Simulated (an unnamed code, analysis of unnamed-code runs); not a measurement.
# Charge state 0 of V_S (site 2) in Li9S3N (Pm-3m)

Aim: the structure, spin and electronic states of V_S (site 2) in Li9S3N (Pm-3m) with charge 0. The model is a cell of 52 host atoms with 1 S taken out.

Program: the unnamed code. Level of theory: plane-wave PAW DFT, PBEsol; relaxation and single points of a defect supercell. Results are calculated unless marked as measured.

### Step 1. The structure

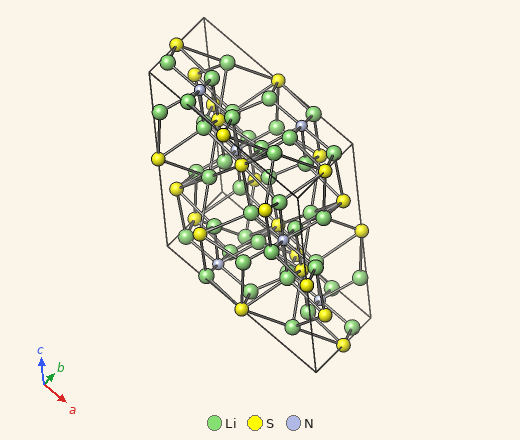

The starting structure, seen slightly off an axis (lithium green, sulfur yellow, nitrogen light blue). Some periodic images of atoms are drawn too.

The cell holds 51 atoms: 36 Li, 11 S and 4 N. Cell: a = 9.448 Å, b = 9.448 Å, c = 9.448 Å, α = 109.5°, β = 109.5°, γ = 109.5°. It derives from Li9S3N (space group Pm-3m). Nearest the centre at fractional (0.250, 0.250, 0.500): Li9 at 2.48 Å, Li24 at 2.48 Å, Li15 at 2.48 Å, Li1 at 2.48 Å, Li18 at 2.48 Å, Li29 at 2.48 Å, Li5 at 2.48 Å, Li33 at 2.48 Å.

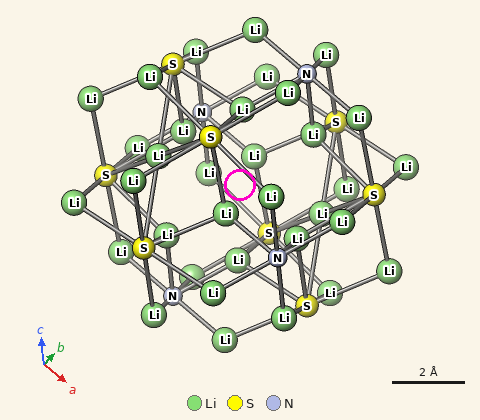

The atoms within 5 Å of the centre. A ring marks the centre wherever it is empty.

Known beforehand: the electronic dielectric constant, 4.54, and the static one, 11.18, from a response run on this crystal (DFPT, PBEsol) at that run's own cell.

The cell's shortest repeat is 9.4 Å.

### Step 2. Geometry, PBEsol

Random displacements of about 0.03 Å break the site symmetry at the start, so that the relaxation can reach a distorted minimum if there is one. Forces are taken at the zone centre alone.

q0.relax_smeared/input.yaml reads:

```yaml
crystal:
  lattice:
    - [-5.45472802, 5.45472802, 5.45472802]
    - [5.45472802, -5.45472802, 5.45472802]
    - [5.45472802, 5.45472802, -5.45472802]
  atoms:
    - { symbol: Li, position: [0.0, 0.28303726, 0.5] }
    - { symbol: Li, position: [0.0, 0.78303726, 0.0] }
    - { symbol: Li, position: [0.5, 0.28303726, 0.0] }
    - { symbol: Li, position: [0.5, 0.78303726, 0.5] }
    - { symbol: Li, position: [0.21696274, 0.21696274, 0.21696274] }
    - { symbol: Li, position: [0.21696274, 0.71696274, 0.71696274] }
    - { symbol: Li, position: [0.71696274, 0.21696274, 0.71696274] }
    - { symbol: Li, position: [0.71696274, 0.71696274, 0.21696274] }
    - { symbol: Li, position: [0.28303726, 0.28303726, 0.78303726] }
    - { symbol: Li, position: [0.28303726, 0.78303726, 0.28303726] }
    - { symbol: Li, position: [0.78303726, 0.28303726, 0.28303726] }
    - { symbol: Li, position: [0.78303726, 0.78303726, 0.78303726] }
    - { symbol: Li, position: [0.0, 0.21696274, 0.0] }
    - { symbol: Li, position: [0.0, 0.71696274, 0.5] }
    - { symbol: Li, position: [0.5, 0.21696274, 0.5] }
    - { symbol: Li, position: [0.5, 0.71696274, 0.0] }
    - { symbol: Li, position: [0.21696274, 0.0, 0.0] }
    - { symbol: Li, position: [0.21696274, 0.5, 0.5] }
    - { symbol: Li, position: [0.71696274, 0.0, 0.5] }
    - { symbol: Li, position: [0.71696274, 0.5, 0.0] }
    - { symbol: Li, position: [0.0, 0.0, 0.78303726] }
    - { symbol: Li, position: [0.0, 0.5, 0.28303726] }
    - { symbol: Li, position: [0.5, 0.0, 0.28303726] }
    - { symbol: Li, position: [0.5, 0.5, 0.78303726] }
    - { symbol: Li, position: [0.0, 0.0, 0.5] }
    - { symbol: Li, position: [0.0, 0.5, 0.0] }
    - { symbol: Li, position: [0.5, 0.0, 0.0] }
    - { symbol: Li, position: [0.5, 0.5, 0.5] }
    - { symbol: Li, position: [0.28303726, 0.0, 0.5] }
    - { symbol: Li, position: [0.28303726, 0.5, 0.0] }
    - { symbol: Li, position: [0.78303726, 0.0, 0.0] }
    - { symbol: Li, position: [0.78303726, 0.5, 0.5] }
    - { symbol: Li, position: [0.0, 0.0, 0.21696274] }
    - { symbol: Li, position: [0.0, 0.5, 0.71696274] }
    - { symbol: Li, position: [0.5, 0.0, 0.71696274] }
    - { symbol: Li, position: [0.5, 0.5, 0.21696274] }
    - { symbol: S, position: [0.25, 0.25, 0.5] }
    - { symbol: S, position: [0.25, 0.75, 0.0] }
    - { symbol: S, position: [0.75, 0.25, 0.0] }
    - { symbol: S, position: [0.75, 0.75, 0.5] }
    - { symbol: S, position: [0.0, 0.25, 0.75] }
    - { symbol: S, position: [0.0, 0.75, 0.25] }
    - { symbol: S, position: [0.5, 0.25, 0.25] }
    - { symbol: S, position: [0.5, 0.75, 0.75] }
    - { symbol: S, position: [0.25, 0.0, 0.75] }
    - { symbol: S, position: [0.25, 0.5, 0.25] }
    - { symbol: S, position: [0.75, 0.0, 0.25] }
    - { symbol: S, position: [0.75, 0.5, 0.75] }
    - { symbol: "N", position: [0.0, 0.0, 0.0] }
    - { symbol: "N", position: [0.0, 0.5, 0.5] }
    - { symbol: "N", position: [0.5, 0.0, 0.5] }
    - { symbol: "N", position: [0.5, 0.5, 0.0] }
  supercell: [1, 1, 1]
  defects: [{ vacancy: 36 }]
basis:
  ecutwfc: 420
  xc_grid: 2
hamiltonian:
  xc: pbesol
kpoints:
  mp_grid: { grid: [1, 1, 1] }
scf:
  occupations: { method: fermi_dirac, width: 0.01 }
  max_iter: 80
output:
  forces: true
  charged_corrections: { epsilon: 4.54, static_epsilon: 11.18 }
relax:
  f_tol: 0.01
  max_steps: 80
  random_displacement: { amplitude: 0.03, seed: 8 }
checkpoint:
  write: "../q0.relax_smeared.run"
  compress: false
  write_wavefunctions: true
  write_every: 100000
```

Run with:

```bash
dft run input.yaml --threads 4 --pin off --max-ram 7536MiB --backend cpu --events-out ev --progress --plain --runs-dir out
```

Numbers of over 12 decimals in the logs are rounded to 6 here.

The program printed:

```text
[... repeated set-up lines and file paths are left out, and long positions are rounded to six places ...]
Engine: dft, x86_64-unknown-linux-gnu
Pseudopotentials: kind: paw
Pseudopotential: Li, paw, valence charge 3, recommended cutoff 420 eV (normal), Li.paw
Pseudopotential: S, paw, valence charge 6, recommended cutoff 420 eV (normal), S.paw
Pseudopotential: N, paw, valence charge 5, recommended cutoff 420 eV (normal), N.paw
Functional definition: PBEsol
  exchange = pbesol_x
  correlation = pbesol_c
Crystal: 51 atoms, lattice volume = 649.201 Å³
Basis set: ecut = 420 eV, 12695 PW (Γ), exchange–correlation on 128×128×128 points (8 copies of the dense FFT grid, shifted against one another)
Bands: 148, of which v1, the nominal top of the filled ones, is band 97 counted from 1 (96 counted from 0)
Symmetry: 1 space group operations
k-points: 1
Non-local potential: Li, projectors of the file, l = 0: 3, l = 1: 2, l = 2: 1
Non-local potential: S, projectors of the file, l = 0: 2, l = 1: 2, l = 2: 2
Non-local potential: N, projectors of the file, l = 0: 2, l = 1: 2, l = 2: 1
PAW form: soft (Blöchl's): semilocal exchange-correlation on the pseudo side does not see the compensation charge
PAW frozen core: S, regenerated for the run's functional, and the local potential with it (the file was generated under x = pbe(κ = 0.804, μ = 0.219515), c = pbe(β = 0.066725))
PAW frozen core: N, regenerated for the run's functional, and the local potential with it (the file was generated under x = pbe(κ = 0.804, μ = 0.219515), c = pbe(β = 0.066725))
PAW one-centre angular grid: Li, 110 points (default); XC on 64 Gauss nodes
PAW one-centre angular grid: S, 110 points (default); XC on 64 Gauss nodes
PAW one-centre angular grid: N, 110 points (default); XC on 64 Gauss nodes
Initial density: superposition of atomic densities (neutral atoms: chi_scale 0, normalization atom), corrected by the library's trained network
Initial wavefunctions: pseudopotential atomic-orbital guess
Functional: x = pbesol(κ = 0.804, μ = 0.123457), c = pbesol(β = 0.046)
SCF iter   1: F=—  HF=-18606.118420 eV  |F-HF|=—  |Δ(HF+E_count)|=         —  Δρ=4.80e-3  dr2=2.14e-1  ethr=1.77e-3  ⟨swp⟩=7.0  Hψ=722  notcnv=0  defer=21
preconditioner: auto → Resta (q_TF=auto, 2.231 Å⁻¹)  ε∞=3.5  [insulator: Δε(μ)=1.612 eV  Ē_g=10.184 eV  σ=0.010 eV  W_gap=1.00  n_scr=134 (ndim 8)  ℏωp=16.1 eV  f_vac=0.000  D(μ)=0.00/eV (n_scr^D=0)  ε∞_Penn≈3.5]
SCF iter   2: F=—  HF=-18606.049593 eV  |F-HF|=—  |Δ(HF+E_count)|=   6.88e-2  Δρ=2.10e-3  dr2=4.91e-2  ethr=1.10e-4  ⟨swp⟩=2.0  Hψ=191  notcnv=0  defer=44
SCF iter   3: F=—  HF=-18606.034545 eV  |F-HF|=—  |Δ(HF+E_count)|=   1.50e-2  Δρ=3.97e-4  dr2=1.40e-3  ethr=2.53e-5  ⟨swp⟩=2.0  Hψ=161  notcnv=0  defer=44
SCF iter   4: F=—  HF=-18606.034367 eV  |F-HF|=—  |Δ(HF+E_count)|=   1.78e-4  Δρ=1.74e-4  dr2=3.41e-4  ethr=7.21e-7  ⟨swp⟩=2.0  Hψ=154  notcnv=0  defer=44
SCF iter   5: F=—  HF=-18606.034295 eV  |F-HF|=—  |Δ(HF+E_count)|=   7.18e-5  Δρ=3.11e-5  dr2=1.53e-5  ethr=1.76e-7  ⟨swp⟩=2.0  Hψ=194  notcnv=0  defer=44
SCF iter   6: F=-18606.034292 eV  HF=-18606.034292 eV  |F-HF|=8.63e-8  |Δ(HF+E_count)|=   2.99e-6  Δρ=5.66e-6  dr2=3.19e-7  ethr=1.29e-9  ⟨swp⟩=4.0  Hψ=392  notcnv=0
SCF 1 converged in 6 iterations: F = -18606.034292 eV  dr2 = 3.19e-7
  greatest PAW one-centre occupation: 1.000 electrons in one spin orbital (limit 2), on the Li atom at site 33 (counted from 0), in its partial waves of l = 0
relax step   1: F+E_penalty+E_count = -18606.03429201 eV  Δ(F+E_penalty+E_count) = +0.000e0 eV  max|allowed force component| = 2.872e-1 eV/Å  Δτ_max = 0.0000 Å  (6 SCF iters, dr2 threshold 2.50e-6 eV, accepted)
[... the SCF cycles and remarks between the steps are left out from here to the last step ...]
relax step   2: F+E_penalty+E_count = -18606.17466202 eV  Δ(F+E_penalty+E_count) = -1.404e-1 eV  max|allowed force component| = 1.521e-1 eV/Å  Δτ_max = 0.1367 Å  (6 SCF iters, dr2 threshold 5.15e-6 eV, accepted)
relax step   3: F+E_penalty+E_count = -18606.20381161 eV  Δ(F+E_penalty+E_count) = -2.915e-2 eV  max|allowed force component| = 1.338e-2 eV/Å  Δτ_max = 0.0582 Å  (6 SCF iters, dr2 threshold 1.45e-6 eV, accepted)
SCF iter   1: F=—  HF=-18606.204095 eV  |F-HF|=—  |Δ(HF+E_count)|=         —  Δρ=2.37e-4  dr2=4.36e-4  ethr=3.07e-6  ⟨swp⟩=5.0  Hψ=376  notcnv=0  defer=44
SCF iter   2: F=—  HF=-18606.204028 eV  |F-HF|=—  |Δ(HF+E_count)|=   6.68e-5  Δρ=1.22e-4  dr2=9.86e-5  ethr=2.25e-7  ⟨swp⟩=1.0  Hψ=171  notcnv=0  defer=44
SCF iter   3: F=—  HF=-18606.204125 eV  |F-HF|=—  |Δ(HF+E_count)|=   9.64e-5  Δρ=1.62e-5  dr2=2.00e-6  ethr=5.08e-8  ⟨swp⟩=2.0  Hψ=158  notcnv=0  defer=44
iter 4 did not close the SCF: its close was put off for the readings that it lacked (scf_convergence_deferred on its scf_iter line)
SCF iter   4: F=-18606.204125 eV  HF=-18606.204125 eV  |F-HF|=1.69e-8  |Δ(HF+E_count)|=   8.69e-8  Δρ=2.90e-6  dr2=5.17e-8  ethr=1.03e-9  ⟨swp⟩=2.0  Hψ=200  notcnv=0  defer=44
iter 5 did not close the SCF: its close was put off for the readings that it lacked (scf_convergence_deferred on its scf_iter line)
SCF iter   5: F=-18606.204125 eV  HF=-18606.204125 eV  |F-HF|=1.13e-10  |Δ(HF+E_count)|=   2.33e-8  Δρ=4.54e-7  dr2=1.48e-9  ethr=2.66e-11  ⟨swp⟩=2.0  Hψ=200  notcnv=0  defer=44
SCF iter   6: F=-18606.204125 eV  HF=-18606.204125 eV  |F-HF|=2.55e-11  |Δ(HF+E_count)|=  4.95e-10  Δρ=1.01e-7  dr2=1.04e-10  ethr=1.00e-12  ⟨swp⟩=1.0  Hψ=310  notcnv=0
SCF 4 converged in 6 iterations: F = -18606.204125 eV  dr2 = 1.04e-10
relax step   4: F+E_penalty+E_count = -18606.20412480 eV  Δ(F+E_penalty+E_count) = -3.132e-4 eV  max|allowed force component| = 9.265e-4 eV/Å  Δτ_max = 0.0092 Å  (6 SCF iters, accepted)
NSCF: frozen V_eff on 1 k-points
the band table was solved once a step of the walk had ended and its energy, with any forces and stress, was formed, with the checks that follow a solve (690 applications of the Hamiltonian). They found nothing against the state; [...]
SCF converged after 6 iterations
Free energy (F): -18606.204125 eV
Harris-Foulkes:  -18606.204125 eV  (|F-HF|=2.55e-11)
Internal energy: -18606.204125 eV  (E = F + TS)
E sigma→0 (E₀):  -18606.204125 eV
Fermi energy:    5.096451 eV
--- Per-component energies (eV) ---
  E_band       = -3016.591180
  E_kinetic    = 2518.617522
  E_local      = -6586.145418  (includes V_loc(G=0)·N_el)
  E_nonlocal   = -696.789173
  E_hartree    = 2046.066438
  E_xc         = -1701.671802
  E_vxc        = -1793.209712  (∫ρ·V_xc dr)
  E_paw        = -7621.139063  (= ΣΔE_a)
  E_vpaw       = -551.198413  (= ΣTr[D̂ρ^β])
  E_aug_tail   = 0.001059  (compensation charges beyond the density's cutoff)
  E_ewald      = -6565.937524
  E_core_change = 0.793838  (= ΣΔE_core)
  E_smearing   = -0.000000  (= −TS)
  E_closure    = 0.000000  (closes the sum)
  Σ components = -18606.204125   (vs F -18606.204125, Δ=0.00e0)
--- Forces (eV/Å), atoms counted from 1 ---
  atom   1  Li     0.00029628    -0.00047241    -0.00029685
  atom   2  Li     0.00053334     0.00031233     0.00010368
  [... 2 atoms left out ...]
  atom   5  Li    -0.00026751     0.00007066     0.00045301
  [... 3 atoms left out ...]
  atom   9  Li     0.00030678     0.00023922    -0.00030396
  [... 5 atoms left out ...]
  atom  15  Li    -0.00045760     0.00017430     0.00044385
  [... 2 atoms left out ...]
  atom  18  Li     0.00014631    -0.00018350     0.00009228
  [... 5 atoms left out ...]
  atom  24  Li     0.00031891     0.00022471    -0.00008224
  atom  25  Li    -0.00009094    -0.00000647    -0.00069306
  [... 2 atoms left out ...]
  atom  28  Li     0.00007737     0.00007882     0.00056796
  atom  29  Li    -0.00027393     0.00024647    -0.00008455
  [... 3 atoms left out ...]
  atom  33  Li    -0.00023735    -0.00043840    -0.00023396
  [... 18 atoms left out ...]
  max |Σ_I F_I| component: 1.19e-6 eV/Å
--- Band table (eV) ---
  k-point 0: bands = ["-41.8779", "-41.8779", "-41.7238", "-41.7236", [... 140 left out ...] "10.8646", "10.9993", "11.0479", "11.1499"]
--- Relaxed structure (4 steps of the walk, 4 accepted, 0 SCFs on fresh bases) ---
  F+E_penalty+E_count = -18606.20412480 eV   max|allowed force component| = 9.265e-4 eV/Å
  atoms:
    - { symbol: Li, position: [-0.001969, 0.278938, 0.500010] }
    - { symbol: Li, position: [0.001395, 0.784112, 0.002741] }
    [... 2 atoms left out ...]
    - { symbol: Li, position: [0.220832, 0.220447, 0.218561] }
    [... 3 atoms left out ...]
    - { symbol: Li, position: [0.279371, 0.278905, 0.781379] }
    [... 5 atoms left out ...]
    - { symbol: Li, position: [0.502210, 0.220407, 0.499965] }
    [... 2 atoms left out ...]
    - { symbol: Li, position: [0.220871, 0.501895, 0.499972] }
    [... 5 atoms left out ...]
    - { symbol: Li, position: [0.502263, 0.501878, 0.781398] }
    - { symbol: Li, position: [-0.015548, -0.015943, 0.499987] }
    [... 2 atoms left out ...]
    - { symbol: Li, position: [0.515723, 0.515266, 0.499974] }
    - { symbol: Li, position: [0.279330, -0.002511, 0.499998] }
    [... 3 atoms left out ...]
    - { symbol: Li, position: [-0.002001, -0.002491, 0.218617] }
    [... 18 atoms left out ...]
```

Elapsed: 6.1 s, on 4 threads of Intel Xeon Platinum 8488C (Sapphire Rapids), shared host; peak memory 0.74 GiB.

Relaxation path:

```
step  energy less that of the first step (eV)  largest force component (eV/Å)
   1                                   0.0000                          0.2872
   2                                  -0.1404                          0.1521
   3                                  -0.1695                          0.0134
   4                                  -0.1698                          0.0009
```

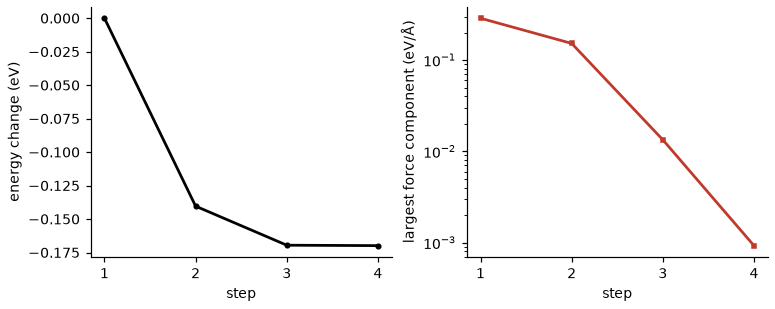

Energy and largest force along the relaxation.

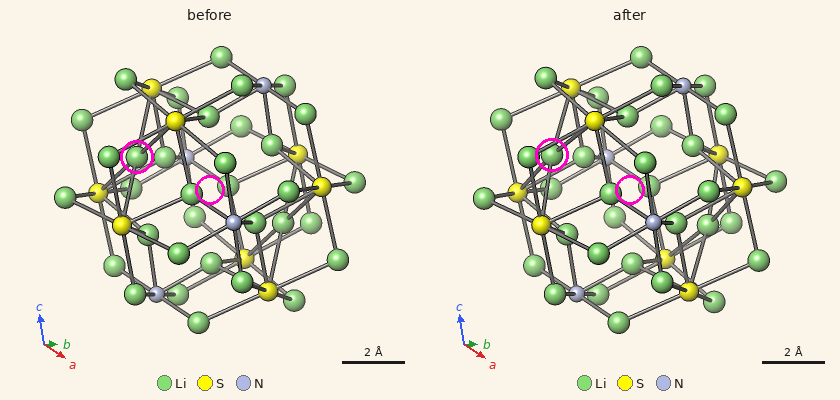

Before and after: the atoms that start within 5 Å of the centre. Li25, which moves most, is ringed if it is among them. A ring with no atom in it marks the empty centre.

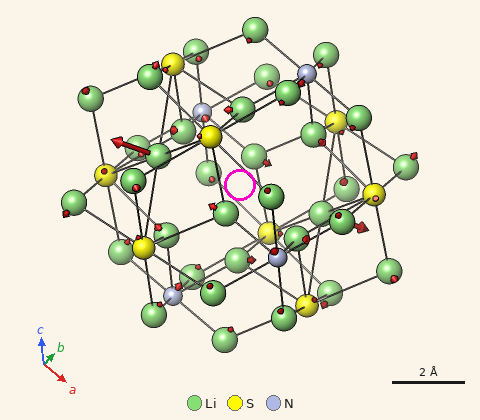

Displacements in the relaxation from the typed sites near the centre, exaggerated, the mean shift taken out; the longest in the cell stands for 0.17 Å. A ring marks the centre wherever it is empty.

The atoms that moved most (Å, from the sites as typed, ahead of the random displacement, the mean shift of all atoms taken out):

```csv
atom,dx,dy,dz,length
Li25,0.000,0.000,-0.171,0.171
Li28,0.000,0.000,0.170,0.170
Li18,-0.009,0.009,0.033,0.035
N50,0.025,-0.025,0.000,0.035
N48,0.025,0.025,0.000,0.035
Li29,0.009,-0.009,-0.033,0.035
N49,-0.025,0.025,0.000,0.035
Li24,-0.009,-0.009,0.033,0.035
```

The largest force component ends at 0.0009 eV/Å, within the tolerance of 0.01 eV/Å. The energy fell by 0.17 eV, counted from the randomly displaced start.

Neighbours of the ideal centre at the end:

```csv
atom,distance (Å)
Li1,2.485
Li18,2.485
Li24,2.488
Li5,2.488
Li9,2.488
Li33,2.489
Li15,2.490
Li29,2.492
```

(Continued in part 2 of 2.)

[Logs are printed without paths, hosts, clocks, repeated set-up lines and the standing remarks that a program may print on its own settings, such as how far it seeks lower states.]

[Hosts, paths, dates, database ids (printed as entryN), source tags and the programs' standing remarks are cut or masked in the printed files.]

[A defect's name tells the site on which it was built; relaxed atoms can leave that site.]

[For some hosts the program warned that the k-mesh of the response run may be too coarse for force constants and the static dielectric constant; such warnings are not shown here.]
